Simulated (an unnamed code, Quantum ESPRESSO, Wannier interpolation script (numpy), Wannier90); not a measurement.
# Spin Hall response of MgAu, part 2 of 2

Aim: the intrinsic spin Hall conductivity of MgAu and its change with filling.

Quantum ESPRESSO and Wannier90; PBE, plane waves, spinors with spin–orbit coupling; Wannier interpolation.

So far. Step 2 (The state with spin–orbit coupling): The run, held to time reversal, converged; its Fermi energy lies at 14.41 eV on this program's zero.

The database entry behind the starting cell differs from later determinations by our own check (0.1 to 0.3 % short, probably kX units), so it need not match the best structure at ambient conditions.

### 7. Check of the interpolation

Level of this step: PBE plane-wave DFT on spinors with spin-orbit coupling, PseudoDojo norm-conserving fully relativistic potentials; Wannier interpolation (Wannier90).

Before any sum the model is held against the path.

Contents of w.win:

```
(the same file with)
geninterp = true
```

Run with:

```sh
$ OMP_NUM_THREADS=1 postw90.x w > geninterp.out
```

The log of the run:

```text
[excerpt: banners, tables of k-points and intermediate centres left out]
                                    SYSTEM
                                    ------
                              Lattice Vectors (Ang)
                    a_1     3.259000   0.000000   0.000000
                    a_2     0.000000   3.259000   0.000000
                    a_3     0.000000   0.000000   3.259000
                   Unit Cell Volume:      34.61410  (Ang^3)
                        Reciprocal-Space Vectors (Ang^-1)
                    b_1     1.927949   0.000000   0.000000
                    b_2     0.000000   1.927949   0.000000
                    b_3     0.000000   0.000000   1.927949
 *----------------------------------------------------------------------------*
 |   Site       Fractional Coordinate          Cartesian Coordinate (Ang)     |
 +----------------------------------------------------------------------------+
 | mg   1   0.50000   0.50000   0.50000   |    1.62950   1.62950   1.62950    |
 | au   1   0.00000   0.00000   0.00000   |    0.00000   0.00000   0.00000    |
 *----------------------------------------------------------------------------*
 *-------------------------------- POSTW90 -----------------------------------*
 |  Number of Wannier Functions               :                26             |
 |  Number of electrons per state             :                 1             |
 |  Scissor shift applied to conduction bands :             0.000             |
 |  Number of valence bands                   :       not defined             |
 |  Fermi energy (eV)                         :             0.000             |
 |  Output verbosity (1=low, 5=high)          :                 1             |
 |  Timing Level (1=low, 5=high)              :                 1             |
[... cut ...]
 |  Global interpolation k-points defined     :                 F             |
 *----------------------------------------------------------------------------*
 *----------------------------------------------------------------------------*
 *------------------------Generic Band Interpolation--------------------------*
 |  Compute Properties at given k-points      :                 T             |
 |  Calculate band gradients                  :                 F             |
 |  Write data into a single file             :                 T             |
 *----------------------------------------------------------------------------*
 *---------------------------------- K-MESH ----------------------------------*
 +----------------------------------------------------------------------------+
 |                    Distance to Nearest-Neighbour Shells                    |
 |                    ------------------------------------                    |
 |          Shell             Distance (Ang^-1)          Multiplicity         |
 |          -----             -----------------          ------------         |
 +----------------------------------------------------------------------------+
 | The b-vectors are chosen automatically                                     |
 | The following shells are used:                       1                     |
 +----------------------------------------------------------------------------+
 |                        Shell   # Nearest-Neighbours                        |
 |                        -----   --------------------                        |
 |                          1               6                                 |
 +----------------------------------------------------------------------------+
 | Completeness relation is fully satisfied [Eq. (B1), PRB 56, 12847 (1997)]  |
 +----------------------------------------------------------------------------+
 |                  b_k Vectors (Ang^-1) and Weights (Ang^2)                  |
 |                  ----------------------------------------                  |
 |            No.         b_k(x)      b_k(y)      b_k(z)        w_b           |
 |            ---        --------------------------------     --------        |
 +----------------------------------------------------------------------------+
 |                           b_k Directions (Ang^-1)                          |
 |                           -----------------------                          |
 |            No.           x           y           z                         |
 |            ---        --------------------------------                     |
 +----------------------------------------------------------------------------+
 Reading restart information from file w.chk :
 written on   at 21:11:12 ... done
 *---------------------------------------------------------------------------*
 |                      Generic Band Interpolation routines                  |
 *---------------------------------------------------------------------------*
 |                                All done.                                  |
 *---------------------------------------------------------------------------*
 *===========================================================================*
 *===========================================================================*
 All done: postw90 exiting
```

Wannier model against the run's bands. The electronic bands at the labelled points (eV, zero at the Fermi level; # counts the bands kept):

```
point     #9    #10    #11    #12    #13    #14    #15    #16
    Γ  -3.43  -3.43   4.57   4.57   5.71   5.71   5.71   5.71
    X  -3.68  -3.68  -2.41  -2.41  10.47  10.47  11.93  11.93
    M  -1.74  -1.74  -1.07  -1.07  -0.56  -0.56   4.50   4.50
    Γ  -3.43  -3.43   4.57   4.57   5.71   5.71   5.71   5.71
    R   0.91   0.91   2.41   2.41   2.41   2.41   2.56   2.56
    X  -3.68  -3.68  -2.41  -2.41  10.47  10.47  11.93  11.93
```

The same for DFT:

```
point     #9    #10    #11    #12    #13    #14   #15   #16
    Γ  -3.43  -3.43   4.57   4.57   5.71   5.71  5.71  5.71
    X  -3.68  -3.68  -2.41  -2.41   7.51   7.51  7.92  7.92
    M  -1.74  -1.74  -1.07  -1.07  -0.56  -0.56  4.00  4.00
    Γ  -3.43  -3.43   4.57   4.57   5.71   5.71  5.71  5.71
    R   0.91   0.91   2.41   2.41   2.41   2.41  2.56  2.56
    X  -3.68  -3.68  -2.41  -2.41   7.51   7.51  7.92  7.92
```

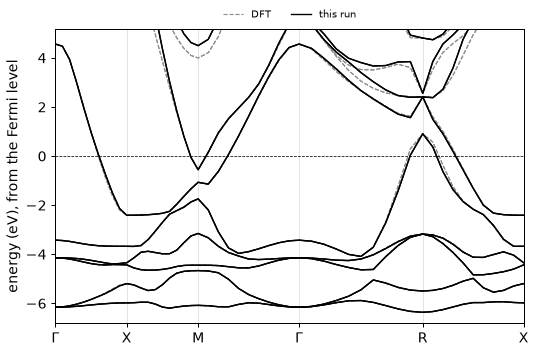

Electronic bands along the path; dashed: DFT.

Numbers from this step:

- miss along the path near the Fermi energy, r.m.s.: 0.1052 eV
- miss along the path near the Fermi energy, largest: 0.2629 eV

### 8. Sums over the zone

The spin Berry curvature peaks sharply where spin–orbit coupling splits states near the Fermi energy, so the sum is repeated on finer meshes, and a temperature smooths the occupation step.

A script takes Wannier90's subspace and gauge as they are, with no iterations of its own, and reads the exact spin matrices. Pairs of states closer than 0.02 eV are damped in the spin and orbital sums (the key broadening serves the optics alone). Meshes are rounded to multiples of the Wannier mesh, and the results are averaged over the point group, which imposes its zeros and equalities. The key l_leaves_out drops the listed p shells from the orbital operator. 

Contents of berry.in:

```
seed = w
model = wannier90
reduce_mesh = true
fermi_energy = 14.40779
temperature = 300
threads = 2
electrons = 13
meshes = 32 32 32  64 64 64  96 96 96
outer_window = 5.04 43.99
frozen_window = 5.04 17.41
l_leaves_out = 2 4  # p shells of the metals
broadening = 0.2
```

Run with:

```sh
$ python berry.py berry.in
```

The log of the run:

```text
Wannier interpolation of Berry-phase quantities

 bands 54, functions 26, k-points 64 (4 4 4), neighbours 6
 states in the outer window: 46 to 48; frozen: 12 to 18
 subspace: Omega_I = 24.3705 A^2 [...]; least singular value of the projections 2.41e-01; [...]; share on the trial orbitals 0.9880
 total spread 40.8354 A^2
   n      centre (A)                     spread (A^2)
   1    1.6295    1.6295    1.6295     1.9101
   2    1.6295    1.6295    1.6295     1.9101
   3    1.6295    1.6295    1.6295     2.0012
   4    1.6295    1.6295    1.6295     2.0012
   5    1.6295    1.6295    1.6295     2.0012
   6    1.6295    1.6295    1.6295     2.0012
[...]
sums are averaged over 96 operations of the point group (48 with time reversal)
 Fermi level of the model for 13 electrons at 300 K: 14.3171 eV (-91 meV from the typed one)
 model ready after 4 s

 anomalous Hall conductivity at the Fermi level (S/cm)
   mesh            T = 0: yz          zx          xy    |  T: yz          zx          xy       seconds   points summed
   32   32   32          0.0         0.0         0.0  |         0.0         0.0         0.0      18.2     32768
   64   64   64          0.0         0.0         0.0  |         0.0         0.0         0.0       5.9     10560
   96   96   96          0.0         0.0         0.0  |         0.0         0.0         0.0      16.4     29120
 mesh 32 32 32: spin Hall z:xy x:yz y:zx     319.7     319.7     319.7; orbital     250.3     250.3     250.3; Nernst   0.000   0.000   0.000
 mesh 64 64 64: spin Hall z:xy x:yz y:zx     323.8     323.8     323.8; orbital     250.6     250.6     250.6; Nernst   0.000   0.000   0.000
 mesh 96 96 96: spin Hall z:xy x:yz y:zx     324.5     324.5     324.5; orbital     250.7     250.7     250.7; Nernst   0.000   0.000   0.000
 largest part removed by the averaging on the shifted mesh 32 32 32 (noise of model and mesh): ahc 0, shc 7, ohc 3

 at the Fermi level, T = 300 K: states below 13.000, density of states 0.572 /eV a cell
[...]
plasma energies xx yy zz (eV):    8.426    8.426    8.426
[...]
spin Hall conductivity ((hbar/e) S/cm); rows current, columns field
   x         0.0        0.0        0.0
             0.0        0.0      324.5
             0.0     -324.5        0.0
   y         0.0        0.0     -324.5
             0.0        0.0        0.0
           324.5        0.0        0.0
   z         0.0      324.5        0.0
          -324.5        0.0        0.0
             0.0        0.0        0.0
 orbital (atom-centred) Hall conductivity ((hbar/e) S/cm); rows current, columns field
   x         0.0        0.0        0.0
             0.0        0.0      250.7
             0.0     -250.7        0.0
   y         0.0        0.0     -250.7
             0.0        0.0        0.0
           250.7        0.0        0.0
   z         0.0      250.7        0.0
          -250.7        0.0        0.0
             0.0        0.0        0.0
[...]
done after 44 s
```

Run time: 45 s. Hardware: 2 threads; peak memory 0.21 GiB; 87 s of CPU time.

The model misses the run's bands near the Fermi energy by more than 50 meV r.m.s. or 400 meV, so its sums are not taken as properties.

Read from the output:

| Property | Result |
| --- | --- |
| least singular value of the projections | 0.2409 |
| miss along the path near the Fermi energy, r.m.s. | 0.1052 eV |
| miss along the path near the Fermi energy, largest | 0.2629 eV |

### 9. Spin Hall conductivity by postw90

postw90 gives one component by its own formula, as a check of size and sign.

Contents of w.win:

```
(the same file with)
berry = true
berry_task = shc
shc_method = qiao
berry_kmesh = 20 20 20
shc_alpha = 1
shc_beta = 2
shc_gamma = 3
kubo_adpt_smr = false
kubo_smr_fixed_en_width = 0.1
fermi_energy_min = 13.4078
fermi_energy_max = 15.4078
fermi_energy_step = 0.1
```

Run with:

```sh
$ OMP_NUM_THREADS=1 mpirun -n 2 postw90.x w > shc.out
```

The log of the run:

```text
[excerpt: banners, tables of k-points and intermediate centres left out]
                                    SYSTEM
                                    ------
                              Lattice Vectors (Ang)
                    a_1     3.259000   0.000000   0.000000
                    a_2     0.000000   3.259000   0.000000
                    a_3     0.000000   0.000000   3.259000
                   Unit Cell Volume:      34.61410  (Ang^3)
                        Reciprocal-Space Vectors (Ang^-1)
                    b_1     1.927949   0.000000   0.000000
                    b_2     0.000000   1.927949   0.000000
                    b_3     0.000000   0.000000   1.927949
 *----------------------------------------------------------------------------*
 |   Site       Fractional Coordinate          Cartesian Coordinate (Ang)     |
 +----------------------------------------------------------------------------+
 | mg   1   0.50000   0.50000   0.50000   |    1.62950   1.62950   1.62950    |
 | au   1   0.00000   0.00000   0.00000   |    0.00000   0.00000   0.00000    |
 *----------------------------------------------------------------------------*
 *-------------------------------- POSTW90 -----------------------------------*
 |  Number of Wannier Functions               :                26             |
 |  Number of electrons per state             :                 1             |
 |  Scissor shift applied to conduction bands :             0.000             |
 |  Number of valence bands                   :       not defined             |
 |  Fermi energy     :      21 steps from   13.408 to   15.408 eV             |
 |  Output verbosity (1=low, 5=high)          :                 1             |
 |  Timing Level (1=low, 5=high)              :                 1             |
[... cut ...]
 +----------------------------------------------------------------------------+
 | Completeness relation is fully satisfied [Eq. (B1), PRB 56, 12847 (1997)]  |
 +----------------------------------------------------------------------------+
 |                  b_k Vectors (Ang^-1) and Weights (Ang^2)                  |
 |                  ----------------------------------------                  |
 |            No.         b_k(x)      b_k(y)      b_k(z)        w_b           |
 |            ---        --------------------------------     --------        |
 +----------------------------------------------------------------------------+
 |                           b_k Directions (Ang^-1)                          |
 |                           -----------------------                          |
 |            No.           x           y           z                         |
 |            ---        --------------------------------                     |
 +----------------------------------------------------------------------------+
 Reading restart information from file w.chk :
 written on   at 21:11:12 ... done
 Reading overlaps from w.mmn in get_AA_R
 Reading spin matrices from w.spn in get_SS_R : Created
 Reading spin matrices from w.spn in get_SHC_R : Created
 Reading overlaps from w.mmn in get_SHC_R
 Properties calculated in module  b e r r y
   * Spin Hall Conductivity
     Qiao's SHC (Phys.Rev.B 98.214402)
     Fermi energy scan
 Calculation started
   k-points       wall      diff
 Interpolation grid: 20 20 20
 Using fixed smearing
       fixed smearing width    0.100 eV
 Output data files related to Spin Hall conductivity:
   * w-shc-fermiscan.dat
 All done: postw90 exiting
```

T = 0 K, mesh [20, 20, 20]. Spin Hall conductivity, z:xy against shift of the Fermi energy, zero at the Fermi energy typed for the model:

```
shift of the Fermi energy (eV)  spin Hall conductivity, z:xy ((hbar/e) S/cm)
                        -1.000                                           398
                        -0.900                                           330
                        -0.800                                           332
                        -0.700                                           153
                        -0.600                                           188
                        -0.500                                           222
                        -0.400                                           336
                        -0.300                                           338
                        -0.200                                           353
                        -0.100                                           339
                         0.000                                           328
                         0.100                                           214
                         0.200                                           256
                         0.300                                           269
                         0.400                                           289
                         0.500                                           288
                         0.600                                           260
                         0.700                                           282
                         0.800                                           301
                         0.900                                           270
                         1.000                                           236
```

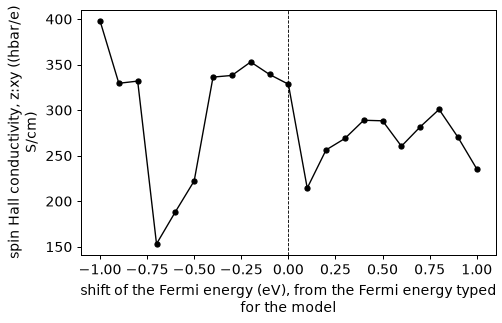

Spin Hall conductivity, z:xy against shift of the Fermi energy.

The scan is centred on the Fermi energy typed for the model. At zero temperature and on this coarse mesh it is a rough check.

### 10. Results

```yaml
hall_conductivities: none obtained
```

In words: No Hall value is taken from this chain: the model missed its limits, as told above.

[Logs and program files are shortened in this print: banners, set-up blocks, solver, clock and traceback lines can be left out without a mark of their own.]

[Logs are printed without paths, hosts, clocks, repeated set-up lines and the standing remarks that a program may print on its own settings, such as how far it seeks lower states.]

[Hosts, paths, dates, database ids (printed as entryN), source tags and the programs' standing remarks are cut or masked in the printed files.]

[Where a cell is said to come from a database of computed structures, the database is the Materials Project.]

[Lattice constants of own cells that a recipe calls measured were typed without a cited source.]

[This study's Quantum ESPRESSO runs used version 7.5.]
